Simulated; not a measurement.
# A sum rule for CsSnBr₃

CsSnBr₃ in the cubic space group Pm3̄m, with a = 5.839 Å. The program computed the response with PBEsol, from independent transitions between the bands, on a mesh of 4 × 4 × 4 k-points, with Gaussian lines of 0.17 eV full width.

All transitions between bands add to the electrons' share of the dielectric constant, ε∞, each weighted by the inverse of its energy.

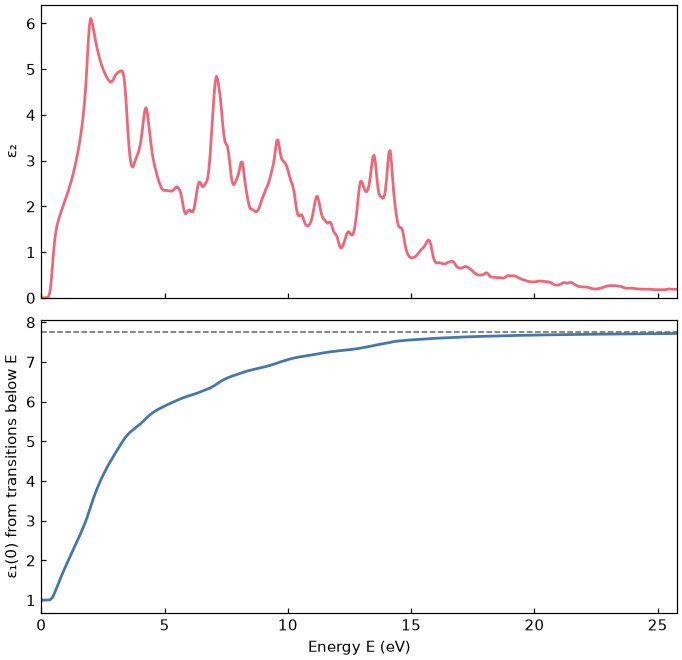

The lower curve adds up the transitions by ε₁(0) = 1 + (2/π) ∫ ε₂(E)/E dE, from zero to the energy on the axis. The dashed line marks where the run's own curve of ε₁ starts, 7.77. Half of what exceeds 1 is reached at 2.7 eV; transitions above 8 eV add 1.07. The integral ends at 7.72, within one per cent of that line. Weighted with E instead of 1/E, the same integral counts electrons: up to 26 eV it comes to 32.7 electrons for each CsSnBr₃.

Without local fields ε∞ as a rule comes out larger than with them. The attraction between electron and hole is left out; it would move strength to lower energies. Since PBEsol tends to underestimate gaps, a measured ε∞ is probably lower. Spin–orbit coupling, sizeable for Sn, isn't included.

Measured cost: 58 s on 2 threads of Arm Neoverse V2, shared host (SCF and optical response, PBEsol, CsSnBr3, 5 atoms, k-mesh 4×4×4, cutoff 420 eV, dense mesh 4×4×4).
